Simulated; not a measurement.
# Phonon dispersion of Bi

Bi (space group Im3̄m, No. 229); a = 3.891 Å. The phonons were computed with LDA from force constants that density-functional perturbation theory gave on 4 × 4 × 4 wavevectors (a plane-wave cutoff of 952 eV and 12 × 12 × 12 k-points).

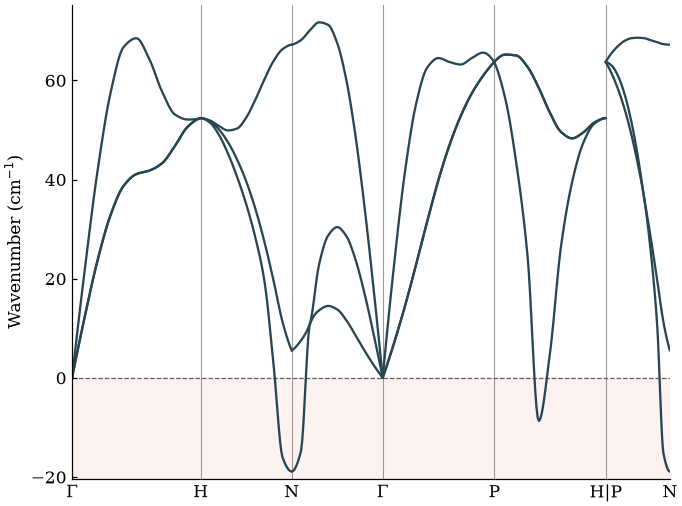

What lies below zero in the plot are imaginary frequencies. One branch dips below zero; the softest mode has 18.9i cm⁻¹, at N. A static lattice of this kind isn't a minimum of the energy with LDA: displacing the atoms along the softest mode lowers it. Interpolated over the whole Brillouin zone, roughly 3 % of the modes are imaginary. So small an imaginary frequency can change sign with the volume or the settings. Vibrations at finite temperature, which this calculation leaves out, can still hold such a structure together.

Bi normally takes another structure (R3̄m).

The underlying crystal structure is not the ambient form of Bi, or its cell was measured under non-ambient conditions.

Measured cost: 3 min on 2 threads of Intel Xeon 6975P-C (Granite Rapids), shared host (DFPT phonons, LDA, Bi, 1 atom, k-mesh 12×12×12, cutoff 952.4 eV, q-mesh 4×4×4).
